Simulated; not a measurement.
# Ti_Mg (0) in a 54-atom cell of MgO (Fm-3m)

One charge state (0) of a substitutional impurity in MgO (Fm-3m), run in a cell of 54 host atoms with 1 Mg taken out and 1 Ti put in.

Program: an electronic-structure code. Level of theory: plane-wave PAW DFT, r2SCAN; relaxation and single points of a defect supercell. Results are calculated unless marked as measured.

**1. Starting point**

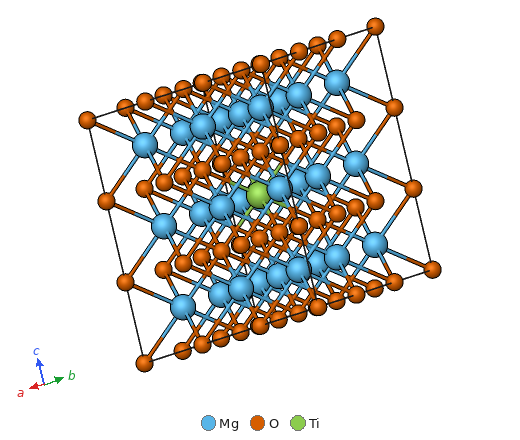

Start, viewed slightly off an axis; magnesium blue, oxygen orange, titanium green. Bonds to atoms that aren't drawn are left out. Some periodic images of atoms are drawn too.

The cell holds 54 atoms: 26 Mg, 27 O and 1 Ti. Its edges and angles: a = 8.925 Å, b = 8.925 Å, c = 8.925 Å, α = 60.0°, β = 60.0°, γ = 60.0°. It derives from MgO (space group Fm-3m). Nearest the centre at fractional (0.667, 0.667, 0.333): Ti51 at 0.00 Å, O28 at 2.10 Å, O44 at 2.10 Å, O32 at 2.10 Å, O34 at 2.10 Å, O46 at 2.10 Å, O50 at 2.10 Å, Mg9 at 2.98 Å.

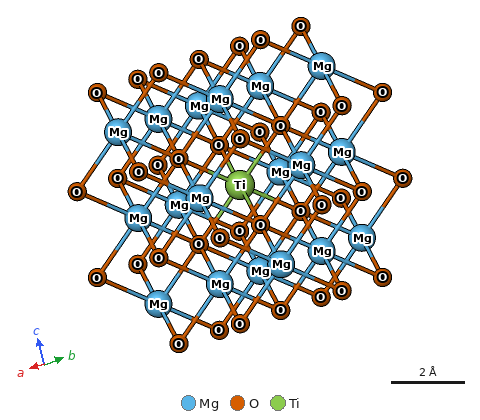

The atoms within 5 Å of the centre.

Known beforehand: the electronic dielectric constant, 3.24, and the static one, 10.37, from a response run on this crystal (DFPT, PBEsol) at that run's own cell.

The cell's shortest repeat is 8.9 Å.

The total moment is held at 2 μB.

**2. Relaxation, r2SCAN**

Each atom starts 0.05 Å or so off its site in a random direction: a symmetric start keeps its symmetry, and would miss off-centre moves and Jahn–Teller distortions. Forces are taken at one point at (¼, ¼, ¼). The moment is locked at 2 μB to get this spin state; other moments, where tried, are runs of their own.

Input file q0_M2.relax/input.yaml:

```yaml
crystal:
  lattice:
    - [0.0, 6.31124291, 6.31124291]
    - [6.31124291, 0.0, 6.31124291]
    - [6.31124291, 6.31124291, 0.0]
  atoms:
    - { symbol: Mg, position: [0.0, 0.0, 0.0] }
    - { symbol: O, position: [0.16666667, 0.16666667, 0.16666667] }
    - { symbol: Mg, position: [0.0, 0.0, 0.33333333] }
    - { symbol: O, position: [0.16666667, 0.16666667, 0.5] }
    - { symbol: Mg, position: [0.0, 0.0, 0.66666667] }
    - { symbol: O, position: [0.16666667, 0.16666667, 0.83333333] }
    - { symbol: Mg, position: [0.0, 0.33333333, 0.0] }
    - { symbol: O, position: [0.16666667, 0.5, 0.16666667] }
    - { symbol: Mg, position: [0.0, 0.33333333, 0.33333333] }
    - { symbol: O, position: [0.16666667, 0.5, 0.5] }
    - { symbol: Mg, position: [0.0, 0.33333333, 0.66666667] }
    - { symbol: O, position: [0.16666667, 0.5, 0.83333333] }
    - { symbol: Mg, position: [0.0, 0.66666667, 0.0] }
    - { symbol: O, position: [0.16666667, 0.83333333, 0.16666667] }
    - { symbol: Mg, position: [0.0, 0.66666667, 0.33333333] }
    - { symbol: O, position: [0.16666667, 0.83333333, 0.5] }
    - { symbol: Mg, position: [0.0, 0.66666667, 0.66666667] }
    - { symbol: O, position: [0.16666667, 0.83333333, 0.83333333] }
    - { symbol: Mg, position: [0.33333333, 0.0, 0.0] }
    - { symbol: O, position: [0.5, 0.16666667, 0.16666667] }
    - { symbol: Mg, position: [0.33333333, 0.0, 0.33333333] }
    - { symbol: O, position: [0.5, 0.16666667, 0.5] }
    - { symbol: Mg, position: [0.33333333, 0.0, 0.66666667] }
    - { symbol: O, position: [0.5, 0.16666667, 0.83333333] }
    - { symbol: Mg, position: [0.33333333, 0.33333333, 0.0] }
    - { symbol: O, position: [0.5, 0.5, 0.16666667] }
    - { symbol: Mg, position: [0.33333333, 0.33333333, 0.33333333] }
    - { symbol: O, position: [0.5, 0.5, 0.5] }
    - { symbol: Mg, position: [0.33333333, 0.33333333, 0.66666667] }
    - { symbol: O, position: [0.5, 0.5, 0.83333333] }
    - { symbol: Mg, position: [0.33333333, 0.66666667, 0.0] }
    - { symbol: O, position: [0.5, 0.83333333, 0.16666667] }
    - { symbol: Mg, position: [0.33333333, 0.66666667, 0.33333333] }
    - { symbol: O, position: [0.5, 0.83333333, 0.5] }
    - { symbol: Mg, position: [0.33333333, 0.66666667, 0.66666667] }
    - { symbol: O, position: [0.5, 0.83333333, 0.83333333] }
    - { symbol: Mg, position: [0.66666667, 0.0, 0.0] }
    - { symbol: O, position: [0.83333333, 0.16666667, 0.16666667] }
    - { symbol: Mg, position: [0.66666667, 0.0, 0.33333333] }
    - { symbol: O, position: [0.83333333, 0.16666667, 0.5] }
    - { symbol: Mg, position: [0.66666667, 0.0, 0.66666667] }
    - { symbol: O, position: [0.83333333, 0.16666667, 0.83333333] }
    - { symbol: Mg, position: [0.66666667, 0.33333333, 0.0] }
    - { symbol: O, position: [0.83333333, 0.5, 0.16666667] }
    - { symbol: Mg, position: [0.66666667, 0.33333333, 0.33333333] }
    - { symbol: O, position: [0.83333333, 0.5, 0.5] }
    - { symbol: Mg, position: [0.66666667, 0.33333333, 0.66666667] }
    - { symbol: O, position: [0.83333333, 0.5, 0.83333333] }
    - { symbol: Mg, position: [0.66666667, 0.66666667, 0.0] }
    - { symbol: O, position: [0.83333333, 0.83333333, 0.16666667] }
    - { symbol: Ti, position: [0.66666667, 0.66666667, 0.33333333], spin: 2.0 }
    - { symbol: O, position: [0.83333333, 0.83333333, 0.5] }
    - { symbol: Mg, position: [0.66666667, 0.66666667, 0.66666667] }
    - { symbol: O, position: [0.83333333, 0.83333333, 0.83333333] }
  host:
    repeats: [3, 3, 3]
    atoms:
      - { symbol: Mg, position: [0.0, 0.0, 0.0] }
      - { symbol: O, position: [0.5, 0.5, 0.5] }
basis:
  ecutwfc: 500
  xc_grid: 2
hamiltonian:
  xc: r2scan
  pseudopotentials: { kind: paw, paw: { folder: soft_1 } }
kpoints:
  mp_grid: { grid: [1, 1, 1], shift: [0.25, 0.25, 0.25] }
magnetization:
  spin_polarized: true
  initial_magnetization: 2
  spin_locking: { lock_magnetization: hard }
scf:
  occupations: { method: fixed }
  max_iter: 80
output:
  forces: true
  charged_corrections:
    epsilon: 3.24
    static_epsilon: 10.37
    defect_position: [0.666667, 0.666667, 0.333333]
relax:
  f_tol: 0.02
  max_steps: 80
  random_displacement: { amplitude: 0.05, seed: 247 }
checkpoint:
  write: "../q0_M2.relax.run"
  compress: false
  write_wavefunctions: true
  write_every: 100000
```

Started as:

```console
dft run input.yaml --threads 4 --pin off --max-ram 15073MiB --backend cpu --events-out ev --progress --plain --runs-dir out
```

Numbers of over 12 decimals in the logs are rounded to 6 here.

The program printed:

```text
[... repeated set-up lines and file paths are left out, and long positions are rounded to six places ...]
Warning: This run holds its total moment fixed (magnetization.spin_locking.lock_magnetization: hard) and mixes its density by anderson or broyden (scf.mixing.algorithm, typed or taken by auto). [...]
Engine: dft, x86_64-unknown-linux-gnu
Pseudopotentials: kind: paw
Pseudopotential: Mg, paw, valence charge 10, recommended cutoff 500 eV (meta_gga), soft_1/Mg.paw
Pseudopotential: O, paw, valence charge 6, recommended cutoff 500 eV (meta_gga), soft_1/O.paw
Pseudopotential: Ti, paw, valence charge 12, recommended cutoff 500 eV (meta_gga), soft_1/Ti.paw
Functional definition: r2SCAN
  parameter k0 = 0.174
  parameter k1 = 0.065
  parameter a1 = 4.9479
  exchange = r2scan_x(k0 = k0, k1 = k1, a1 = a1)
  correlation = r2scan_c
Crystal: 54 atoms, lattice volume = 502.776 Å³
Basis set: ecut = 500 eV, 12675 PW (Γ), exchange–correlation on 144×144×144 points (8 copies of the dense FFT grid, shifted against one another)
Bands: 272, of which v1, the nominal top of the filled ones, is band 217 counted from 1 (216 counted from 0)
Symmetry: 1 space group operations
k-points: 1
Non-local potential: Mg, projectors of the file, l = 0: 3, l = 1: 2, l = 2: 1
Non-local potential: O, projectors of the file, l = 0: 2, l = 1: 2, l = 2: 1
Non-local potential: Ti, projectors of the file, l = 0: 3, l = 1: 2, l = 2: 3, l = 3: 1
PAW form: soft (Blöchl's): semilocal exchange-correlation on the pseudo side does not see the compensation charge
PAW frozen core: Mg, regenerated for the run's functional (the file was generated under x = pbe(κ = 0.804, μ = 0.219515), c = pbe(β = 0.066725))
PAW frozen core: O, regenerated for the run's functional (the file was generated under x = pbe(κ = 0.804, μ = 0.219515), c = pbe(β = 0.066725))
PAW frozen core: Ti, regenerated for the run's functional (the file was generated under x = pbe(κ = 0.804, μ = 0.219515), c = pbe(β = 0.066725))
PAW one-centre angular grid: Mg, 302 points (default); XC on 224 Gauss nodes
PAW one-centre angular grid: O, 302 points (default); XC on 160 Gauss nodes
PAW one-centre angular grid: Ti, 590 points (default); XC on 160 Gauss nodes
Initial density: superposition of atomic densities (chi_scale 0.1, normalization cell, long waves kept (reshape's long-wave potential 0.04 eV rms))
Starting moments: Σ|m| = 2 μB on 1 of 54 sites
Initial wavefunctions: pseudopotential atomic-orbital guess
Functional: x = r2scan, c = r2scan; τ floored in thin density (d = 2e-4 eV/Å³)
SCF iter   1: F=—  HF=-68018.093372 eV  |F-HF|=—  |Δ(HF+E_count)|=         —  Δρ=4.30e-2 (↑4.30e-2 ↓4.21e-2)  dr2=2.29e1  dr2_τ=5.09e-1  dr2_m=3.36e-1  M=2.000 μB ∫|m|=2.234 μB  β_m=1.20  ethr=3.10e-3  ⟨swp⟩=5.0  Hψ=1536  notcnv=0  defer=102
preconditioner: auto → Resta (q_TF=auto, 2.662 Å⁻¹)  ε∞=3.2  [insulator: Δε(μ)=0.060 eV  Ē_g=16.560 eV  n_scr=168 (ndim 8)  ℏωp=24.5 eV  f_vac=0.000  ε∞_Penn≈3.2]
spin=Collinear: Resta preconditioning applied to the charge; magnetization (m = ρ↑ − ρ↓) channel mixes plain (no charge-response kernel on spin).
SCF iter   2: F=—  HF=-68023.516661 eV  |F-HF|=—  |Δ(HF+E_count)|=    5.42e0  Δρ=2.87e-2 (↑2.79e-2 ↓2.87e-2)  dr2=9.81e0  dr2_τ=9.23e-2  dr2_m=2.98e-2  M=2.000 μB ∫|m|=2.156 μB  β_m=1.20  ethr=3.10e-3  ⟨swp⟩=3.5  Hψ=978  notcnv=0  defer=106  κ⁻¹=1.0e0(r=1)
SCF iter   3: F=—  HF=-68026.945607 eV  |F-HF|=—  |Δ(HF+E_count)|=    3.43e0  Δρ=1.38e-2 (↑1.36e-2 ↓1.38e-2)  dr2=2.36e0  dr2_τ=3.69e-2  dr2_m=5.87e-3  M=2.000 μB ∫|m|=2.096 μB  β_m=1.20  ethr=2.26e-3  ⟨swp⟩=3.5  Hψ=930  notcnv=0  defer=104  κ⁻¹=1.3e-1(r=2)
SCF iter   4: F=—  HF=-68028.659251 eV  |F-HF|=—  |Δ(HF+E_count)|=    1.71e0  Δρ=4.89e-3 (↑4.89e-3 ↓4.76e-3)  dr2=2.59e-1  dr2_τ=5.86e-3  dr2_m=7.15e-4  M=2.000 μB ∫|m|=2.103 μB  β_m=1.20  ethr=5.43e-4  ⟨swp⟩=3.0  Hψ=973  notcnv=0  defer=106  κ⁻¹=1.7e-2(r=3)
SCF iter   5: F=—  HF=-68028.830911 eV  |F-HF|=—  |Δ(HF+E_count)|=   1.72e-1  Δρ=2.43e-3 (↑2.37e-3 ↓2.43e-3)  dr2=4.98e-2  dr2_τ=1.11e-3  dr2_m=4.66e-4  M=2.000 μB ∫|m|=2.099 μB  β_m=1.20  ethr=5.96e-5  ⟨swp⟩=3.5  Hψ=753  notcnv=0  defer=106  κ⁻¹=3.5e-3(r=4)
SCF iter   6: F=—  HF=-68028.858591 eV  |F-HF|=—  |Δ(HF+E_count)|=   2.77e-2  Δρ=9.85e-4 (↑9.38e-4 ↓9.85e-4)  dr2=7.82e-3  dr2_τ=1.53e-4  dr2_m=1.70e-4  M=2.000 μB ∫|m|=2.095 μB  β_m=1.20  ethr=1.15e-5  ⟨swp⟩=4.0  Hψ=957  notcnv=0  defer=106  κ⁻¹=5.3e-4(r=5)
SCF iter   7: F=—  HF=-68028.865817 eV  |F-HF|=—  |Δ(HF+E_count)|=   7.23e-3  Δρ=4.95e-4 (↑4.95e-4 ↓4.20e-4)  dr2=1.58e-3  dr2_τ=3.36e-5  dr2_m=2.79e-5  M=2.000 μB ∫|m|=2.094 μB  β_m=1.20  ethr=1.80e-6  ⟨swp⟩=2.5  Hψ=881  notcnv=0  defer=106  κ⁻¹=1.2e-4(r=6)
SCF iter   8: F=—  HF=-68028.868590 eV  |F-HF|=—  |Δ(HF+E_count)|=   2.77e-3  Δρ=3.69e-4 (↑3.69e-4 ↓2.56e-4)  dr2=6.91e-4  dr2_τ=1.21e-5  dr2_m=2.10e-5  M=2.000 μB ∫|m|=2.094 μB  β_m=1.20  ethr=3.65e-7  ⟨swp⟩=2.0  Hψ=829  notcnv=0  defer=106  κ⁻¹=1.3e-5(r=7)
SCF iter   9: F=—  HF=-68028.869547 eV  |F-HF|=—  |Δ(HF+E_count)|=   9.56e-4  Δρ=3.22e-4 (↑3.22e-4 ↓2.03e-4)  dr2=4.98e-4  dr2_τ=5.00e-6  dr2_m=1.82e-5  M=2.000 μB ∫|m|=2.093 μB  β_m=1.20  ethr=1.59e-7  ⟨swp⟩=2.5  Hψ=831  notcnv=0  defer=106  κ⁻¹=1.4e-6(r=8)
[...]
relax step   2: F+E_penalty+E_count = -68029.52329228 eV  Δ(F+E_penalty+E_count) = -6.483e-1 eV  max|allowed force component| = 5.747e-1 eV/Å  Δτ_max = 0.0639 Å  (7 SCF iters, dr2 threshold 1.00e-4 eV, accepted)
relax step   3: F+E_penalty+E_count = -68029.82360023 eV  Δ(F+E_penalty+E_count) = -3.003e-1 eV  max|allowed force component| = 8.490e-2 eV/Å  Δτ_max = 0.0564 Å  (9 SCF iters, dr2 threshold 2.06e-5 eV, accepted)
relax step   4: F+E_penalty+E_count = -68029.82403985 eV  Δ(F+E_penalty+E_count) = -4.396e-4 eV  max|allowed force component| = 1.130e-1 eV/Å  Δτ_max = 0.0248 Å  (17 SCF iters, dr2 threshold 4.50e-7 eV, accepted)
relax step   5: F+E_penalty+E_count = -68029.82789467 eV  Δ(F+E_penalty+E_count) = -3.855e-3 eV  max|allowed force component| = 2.116e-2 eV/Å  Δτ_max = 0.0084 Å  (10 SCF iters, dr2 threshold 7.99e-7 eV, accepted)
[...]
relax step   6: F+E_penalty+E_count = -68029.82808506 eV  Δ(F+E_penalty+E_count) = -1.904e-4 eV  max|allowed force component| = 1.790e-2 eV/Å  Δτ_max = 0.0048 Å  (11 SCF iters, accepted)
NSCF: frozen V_eff on 1 k-points
the band table was solved once a step of the walk had ended and its energy, with any forces and stress, was formed, with the checks that follow a solve (2261 applications of the Hamiltonian). They found nothing against the state; [...]
iter 1 solved again at ethr=5.25e-12 eV; its pass at ethr=3.10e-3 eV (dr2=2.28e-8 eV) is discarded
SCF iter   1: F=—  HF=-68029.828085 eV  |F-HF|=—  |Δ(HF+E_count)|=         —  Δρ=1.89e-6 (↑1.89e-6 ↓1.44e-6)  dr2=2.27e-8  dr2_τ=2.70e-10  dr2_m=6.57e-10  M=2.000 μB ∫|m|=2.083 μB  β_m=1.20  ethr=5.25e-12  ⟨swp⟩=1.0  Hψ=1510  notcnv=0
SCF iter   2: F=-68029.828085 eV  HF=-68029.828085 eV  |F-HF|=9.17e-9  |Δ(HF+E_count)|=   7.67e-9  Δρ=1.67e-6 (↑1.67e-6 ↓1.21e-6)  dr2=1.75e-8  dr2_τ=1.59e-10  dr2_m=3.94e-10  M=2.000 μB ∫|m|=2.083 μB  ethr=5.23e-12  ⟨swp⟩=3.0  Hψ=1180  notcnv=0
SCF 7 converged in 2 iterations: F = -68029.828085 eV  dr2 = 1.75e-8
NSCF: frozen V_eff on 1 k-points
the band table was solved once a step of the walk had ended and its energy, with any forces and stress, was formed, with the checks that follow a solve (1584 applications of the Hamiltonian). They found nothing against the state; [...]
SCF converged after 2 iterations
Stability not checked: this state was not tested for a lower state beside it, because the mixer in use, unlike msr1, does not test its closes by its own steps (another_mixer; see scf.mixing.algorithm and scf.lower_state_search)
Magnetization: 2.0000 μB (218.0000 up, 216.0000 down)
Absolute magnetization: 2.0854 μB (∫|ρ↑−ρ↓|, with the PAW one-centre terms)
Spin contamination: 0.0039 ħ² per cell (⟨S²⟩ above its minimum at these occupations)
Per-site moments (μB) at R_I (Å): [(8.869015532152289e-5, 0.849179), (8.288792832510008e-5, 0.866137), (1.6423069195126363e-5, 0.867115), [... 51 left out ...]
Free energy (F): -68029.828085 eV
Harris-Foulkes:  -68029.828085 eV  (|F-HF|=9.17e-9)
Internal energy: -68029.828085 eV  (E = F + TS)
E sigma→0 (E₀):  -68029.828085 eV
Fermi energy:    12.580383 (↑ 12.580383, ↓ 7.844284) eV
--- Per-component energies (eV) ---
  E_band       = -8228.709996
  E_kinetic    = 6821.143347
  E_local      = -45000.726362  (includes V_loc(G=0)·N_el)
  E_nonlocal   = 6531.220554
  E_hartree    = 15020.153230
  E_xc         = -2752.386507
  E_vxc        = -3963.172089  (∫ρ·V_xc dr)
  E_paw        = -13418.966685  (= ΣΔE_a)
  E_vpaw       = -2910.259576  (= ΣTr[D̂ρ^β])
  E_aug_tail   = 0.007702  (compensation charges beyond the density's cutoff)
  E_vtau       = 252.769873  (kinetic-family band-sum trace: ∫τ·v_τ [+ j·A + Jᵃ·Aᵃ] dr)
  E_ewald      = -35228.476087
  E_core_change = -1.797277  (= ΣΔE_core)
  E_smearing   = -0.000000  (= −TS)
  E_closure    = 0.000000  (closes the sum)
  Σ components = -68029.828085   (vs F -68029.828085, Δ=0.00e0)
--- Forces (eV/Å), atoms counted from 1 ---
  atom   1  Mg    -0.00411963     0.00420183    -0.00052806
  atom   2  O     -0.00027919    -0.00072897    -0.00083567
  [... 25 atoms left out ...]
  atom  28  O     -0.00916144     0.00729332    -0.00545596
  [... 3 atoms left out ...]
  atom  32  O     -0.00155947    -0.00276830     0.00803002
  [... 1 atom left out ...]
  atom  34  O     -0.00590919     0.00309943     0.00990844
  atom  35  Mg    -0.00144420    -0.01263979     0.00247347
  [... 8 atoms left out ...]
  atom  44  O      0.00666636    -0.00365117    -0.01056088
  [... 1 atom left out ...]
  atom  46  O      0.00246806     0.00179682    -0.00882499
  atom  47  Mg     0.00615865    -0.00003395    -0.00404282
  [... 2 atoms left out ...]
  atom  50  O      0.00995696    -0.00796258     0.00401675
  atom  51  Ti     0.00024036    -0.00047075    -0.00066817
  [... 1 atom left out ...]
  atom  53  Mg     0.00711906     0.00256389    -0.00204808
  [... 1 atom left out ...]
  max |Σ_I F_I| component: 3.37e-2 eV/Å
--- Band table (eV) ---
  k-point 0 ↑: bands = ["-67.0546", "-67.0529", "-67.0506", "-67.0499", [... 264 left out ...] "21.3463", "21.3918", "21.5851", "21.5906"]
  k-point 0 ↓: bands = ["-67.0547", "-67.0529", "-67.0507", "-67.0499", [... 264 left out ...] "21.3765", "21.4373", "21.6683", "21.6984"]
--- Relaxed structure (6 steps of the walk, 6 accepted, 0 SCFs on fresh bases) ---
  F+E_penalty+E_count = -68029.82808506 eV   max|allowed force component| = 1.790e-2 eV/Å
  atoms:
    - { symbol: Mg, position: [-0.000270, 0.000657, -0.000111] }
    - { symbol: O, position: [0.165855, 0.166718, 0.167098] }
    [... 25 atoms left out ...]
    - { symbol: O, position: [0.495017, 0.496109, 0.504265] }
    [... 3 atoms left out ...]
    - { symbol: O, position: [0.494947, 0.837317, 0.162934] }
    [... 1 atom left out ...]
    - { symbol: O, position: [0.495211, 0.837588, 0.504687] }
    - { symbol: Mg, position: [0.331838, 0.666737, 0.667908] }
    [... 8 atoms left out ...]
    - { symbol: O, position: [0.836556, 0.495944, 0.162840] }
    [... 1 atom left out ...]
    - { symbol: O, position: [0.836826, 0.496211, 0.504607] }
    - { symbol: Mg, position: [0.665946, 0.332825, 0.667662] }
    [... 2 atoms left out ...]
    - { symbol: O, position: [0.836760, 0.837444, 0.163253] }
    - { symbol: Ti, position: [0.665880, 0.666769, 0.333771] }
    [... 1 atom left out ...]
    - { symbol: Mg, position: [0.665511, 0.666360, 0.668698] }
    [... 1 atom left out ...]
```

It took 5.2 min on 4 threads of Intel Xeon Platinum 8259CL at 2.50GHz (Skylake/Cascade Lake), shared host; peak memory 2.5 GiB.

Step by step:

```csv
step,energy less that of the first step (eV),largest force component (eV/Å)
1,0.0000,1.5183
2,-0.6483,0.5747
3,-0.9486,0.0849
4,-0.9490,0.1130
5,-0.9529,0.0212
6,-0.9531,0.0179
```

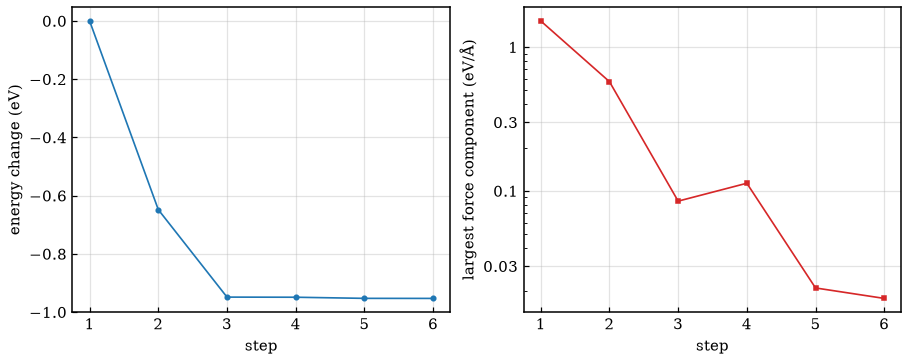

Energy and largest force along the relaxation.

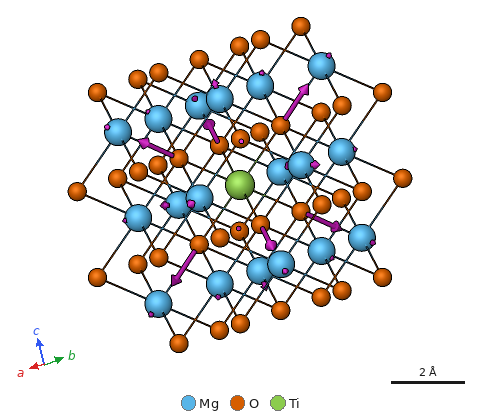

Displacements in the relaxation from the typed sites near the centre, exaggerated, the mean shift taken out; the longest in the cell stands for 0.05 Å.

The atoms that moved most (Å, from the sites as typed, ahead of the random displacement, the mean shift of all atoms taken out):

| atom | dx | dy | dz | length |
| --- | --- | --- | --- | --- |
| O46 | 0.002 | 0.053 | 0.002 | 0.053 |
| O32 | -0.002 | -0.053 | -0.002 | 0.053 |
| O44 | -0.053 | -0.002 | -0.001 | 0.053 |
| O34 | 0.053 | 0.002 | 0.001 | 0.053 |
| O50 | 0.001 | 0.002 | 0.052 | 0.052 |
| O28 | -0.001 | -0.002 | -0.052 | 0.052 |
| Mg33 | 0.004 | -0.008 | -0.008 | 0.012 |
| Mg15 | -0.004 | 0.008 | 0.008 | 0.012 |

The largest force component ends at 0.0179 eV/Å, within the tolerance of 0.02 eV/Å. The energy fell by 0.95 eV, counted from the randomly displaced start.

Neighbours of Ti51 at the end:

```
atom  distance (Å)
 O28         2.155
 O50         2.156
 O34         2.157
 O44         2.157
 O32         2.157
 O46         2.157
Mg47         2.980
Mg37         2.980
Mg21         2.981
 Mg9         2.981
Mg35         2.982
Mg13         2.982
Mg53         2.986
Mg49         2.986
Mg39         2.986
Mg45         2.986
```

[end of part 1 of 2]

[Logs are printed without paths, hosts, clocks, repeated set-up lines and the standing remarks that a program may print on its own settings, such as how far it seeks lower states.]

[Hosts, paths, dates, database ids (printed as entryN), source tags and the programs' standing remarks are cut or masked in the printed files.]

[A defect's name tells the site on which it was built; relaxed atoms can leave that site.]

[For some hosts the program warned that the k-mesh of the response run may be too coarse for force constants and the static dielectric constant; such warnings are not shown here.]
